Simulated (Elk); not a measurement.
# Single-point calculation of CdAg

System: CdAg (2 atoms in the cell).
Method: DFT, LDA (Perdew-Wang), all-electron APW+lo, Dirac cores, scalar-relativistic bands; ground state, no spin polarisation (Elk 11.2.3 (patched build)).

The structure derives from an entry of the Crystallography Open Database. It belongs to a series of runs on one base structure; here: lmaxo = 4.

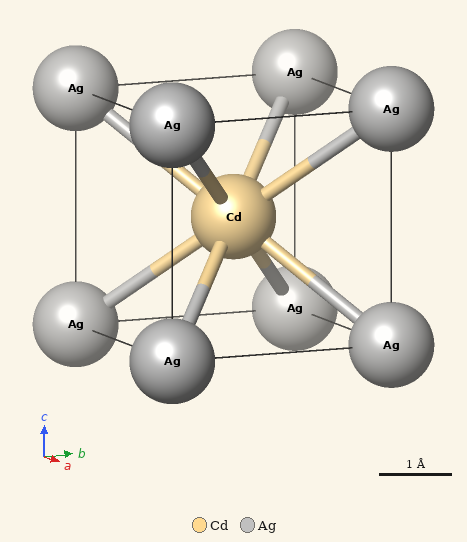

**Figure 1.** The input geometry (ball-and-stick view of the cell of the calculation, seen slightly off an axis).

Input file (elk.in):
```
tasks
  0

xctype
  3

rgkmax
  7.5

gmaxvr
  14.0

lmaxapw
  9

lmaxo
  4

lmaxi
  2

nrmtscf
  1.5

lradstp
  4

nempty
  5

epspot
  1e-06

epsengy
  0.0001

maxscl
  150

swidth
  0.001

sppath
  './'

avec
  6.29278799500 0.00000000000 0.00000000000
  0.00000000000 6.29278799500 0.00000000000
  0.00000000000 0.00000000000 6.29278799500

atoms
  2
  'Cd.in'
  1
  0.500000000000 0.500000000000 0.500000000000   0.000 0.000 0.000
  'Ag.in'
  1
  0.000000000000 0.000000000000 0.000000000000   0.000 0.000 0.000

ngridk
  8 8 8
```

Command:
```bash
OMP_NUM_THREADS=1 elk
```

Standard output:
```
┌─────────────────────────────────┐
│ Elk code version 11.2.3 started │
└─────────────────────────────────┘

┌──────────────────┐
│ Current task : 0 │
└──────────────────┘

Info(findsymcrys): atomic basis shift (lattice) :
  0.5000000000      0.5000000000      0.5000000000
See GEOMETRY.OUT for new atomic positions

Warning(gndstate): core states of species 1 leak from the muffin-tin :   0.3984238992E-03

┌──────────────────┐
│ Elk code stopped │
└──────────────────┘
```

INFO.OUT (set-up, first and last loops):
```
┌─────────────────────────┐
│ Elk code version 11.2.3 │
└─────────────────────────┘

All units are atomic (Hartree, Bohr, etc.)

┌─────────────────────────────────────────────────┐
│ Ground-state run starting from atomic densities │
└─────────────────────────────────────────────────┘

Lattice vectors :
   6.292787995       0.000000000       0.000000000
   0.000000000       6.292787995       0.000000000
   0.000000000       0.000000000       6.292787995

Reciprocal lattice vectors :
  0.9984740169       0.000000000       0.000000000
   0.000000000      0.9984740169       0.000000000
   0.000000000       0.000000000      0.9984740169

Unit cell volume      :    249.1892492
Brillouin zone volume :   0.9954290332

Muffin-tin inner radius fraction :   0.1000000000E-01

Nuclei treated as point charges

Species : 1 (Cd)
 parameters loaded from : Cd.in
 name : cadmium
 nuclear charge    :   -48.00000000
 electronic charge :    48.00000000
 atomic mass :    204912.7176
 muffin-tin radius :    2.510000000
 number of radial points in muffin-tin :    897
 inner part over the whole radius :   0.9972549015E-02
 number on inner part of muffin-tin    :    645
 approximate nuclear radius :   0.8708852602E-04
 number of mesh points to nuclear radius :    335
 atomic positions (lattice), magnetic fields (Cartesian) :
  1 :   0.00000000  0.00000000  0.00000000    0.00000000  0.00000000  0.00000000

Species : 2 (Ag)
 parameters loaded from : Ag.in
 name : silver
 nuclear charge    :   -47.00000000
 electronic charge :    47.00000000
 atomic mass :    196631.6998
 muffin-tin radius :    2.510000000
 number of radial points in muffin-tin :    897
 inner part over the whole radius :   0.9297099104E-02
 number on inner part of muffin-tin    :    641
 approximate nuclear radius :   0.8648227117E-04
 number of mesh points to nuclear radius :    335
 atomic positions (lattice), magnetic fields (Cartesian) :
  1 :   0.50000000  0.50000000  0.50000000    0.00000000  0.00000000  0.00000000

Total number of atoms per unit cell :    2
Total muffin-tin volume :    132.4767818
 ratio of muffin-tin to unit cell volume :   0.5316312088

Spin treatment :
 spin-unpolarised

Number of Bravais lattice symmetries :   48
Number of crystal symmetries         :   48
Crystal has inversion symmetry
Real symmetric eigensolver will be used

k-point grid :      8     8     8
k-point offset :    0.000000000       0.000000000       0.000000000
k-point set is reduced with full crystal symmetry group
Total number of k-points :       35

Muffin-tin radius times maximum |G+k| :    7.500000000
 using average radius
Maximum |G+k| for APW functions       :    2.988047809
Maximum (1/2)|G+k|²                   :    4.464214854
Maximum |G| for potential and density :    14.00000000
Constant for pseudocharge density :    9
 order of it for each species :   14  14
 order of it for pair densities of each species (exact exchange by exxq0 0: 14) :   11  11
Radial integration step length :    4

G-vector grid sizes :     30    30    30
Number of G-vectors :    11513

Maximum angular momentum used for
 APW functions            :    9
 outer part of muffin-tin :    4
 inner part of muffin-tin :    2

Total nuclear charge    :   -95.00000000
Total core charge       :    58.00000000
Total valence charge    :    37.00000000
Total excess charge     :    0.000000000
Total electronic charge :    95.00000000

Effective Wigner radius, rₛ :   0.8555374580

Number of empty states         :     10
Total number of valence states :     29
Total number of core states    :     58

Third-order local-orbitals added for an l without core states : T
Total number of local-orbitals :     35

Exchange-correlation functional :      3     0     0
 Perdew-Wang/Ceperley-Alder, Phys. Rev. B 45, 13244 (1992)
 gradient requirement :    0
 local density approximation (LDA)

Smearing type :    3
 Fermi-Dirac
Smearing width :   0.1000000000E-02
Effective electronic temperature (K) :    315.7750248

Mixing type :    3
 Broyden mixing, J. Phys. A: Math. Gen. 17, L317 (1984)

Kohn-Sham potential initialised from atomic data

┌──────────────────────────────┐
│ Self-consistent loop started │
└──────────────────────────────┘

┌─────────────────┐
│ Loop number : 1 │
└─────────────────┘

Energies :
 Fermi                       :     0.12867861147797
 sum of occupied eigenvalues :     -6542.8656747476
 electron kinetic            :      11409.789974169
 core electron kinetic       :      11031.290773523
 Coulomb                     :     -22019.741378347
 Coulomb potential           :     -17567.514829032
 nuclear-nuclear             :     -1304.9111645479
 electron-nuclear            :     -23900.477328676
 Hartree                     :      3185.6471148766
 Madelung                    :     -13235.983963831
 xc potential                :     -385.14081988476
 exchange                    :     -284.74903766963
 correlation                 :     -9.0425649837483
 electron entropic           :    -0.22269018100221E-04
 total energy                :     -10903.743029100

Charges :
 core                        :    58.00000000
 valence                     :    37.00000000
 interstitial                :    2.920723150
 muffin-tins (core leakage)
  species : 1 (Cd)
   atom 1                    :    46.47557450     (  0.4210131099E-03)
  species : 2 (Ag)
   atom 1                    :    45.60370235     ( -0.1141581592E-05)
 total in muffin-tins        :    92.07927685
 total calculated charge     :    94.99960660
 total charge                :    95.00000000
 error                       :   0.3933994755E-03

[... loops left out ...]

┌──────────────────┐
│ Loop number : 15 │
└──────────────────┘

Energies :
 Fermi                       :     0.23704919423744
 sum of occupied eigenvalues :     -6536.3099803936
 electron kinetic            :      11416.793654716
 core electron kinetic       :      11032.036901383
 Coulomb                     :     -22026.010351312
 Coulomb potential           :     -17562.974466641
 nuclear-nuclear             :     -1304.9111645479
 electron-nuclear            :     -23917.652480669
 Hartree                     :      3196.5532939051
 Madelung                    :     -13244.523117991
 xc potential                :     -390.12916846778
 exchange                    :     -285.17150023077
 correlation                 :     -9.0546702266951
 electron entropic           :    -0.20011746492011E-04
 total energy                :     -10903.442887065

Charges :
 core                        :    58.00000000
 valence                     :    37.00000000
 interstitial                :    2.738623349
 muffin-tins (core leakage)
  species : 1 (Cd)
   atom 1                    :    46.49591302     (  0.3984238992E-03)
  species : 2 (Ag)
   atom 1                    :    45.76546363     ( -0.1141718730E-05)
 total in muffin-tins        :    92.26137665
 total calculated charge     :    94.99953751
 total charge                :    95.00000000
 error                       :   0.4624863147E-03

┌──────────────────────────────┐
│ Self-consistent loop stopped │
└──────────────────────────────┘

Warning : core states of species 1 leak from the muffin-tin :   0.3984238992E-03

Wrote STATE.OUT
```

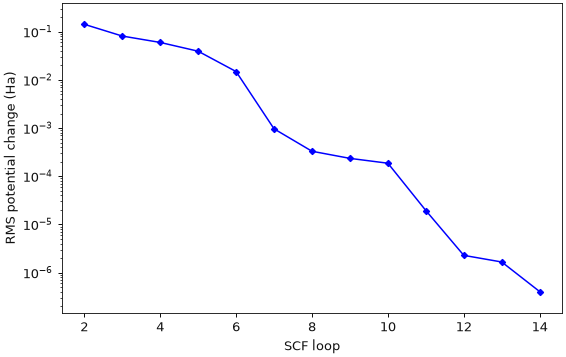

**Figure 2.** Convergence of the self-consistent field: RMS potential change against the SCF loop. The residual falls at every step.

Summary:

| quantity | value |
| --- | --- |
| outcome | converged |
| space group (tolerance 0.01 Å) | Pm-3m (221) |
| total energy | −10903.442887 hartree |
| Fermi energy | 0.237049 hartree |
| hardware | 1 thread of Intel Xeon (Sapphire Rapids), 16 GiB of memory available, shared host |
| wall time | 7.2 s |
| peak memory | 0.05 GiB |

Notes:

Settings chosen away from the usual ones: lmaxo = 4. These settings are looser than, or depart from, a standard set-up, so the numbers are not reference values for this system. Warnings of the run: core states of species 1 leak from the muffin-tin.
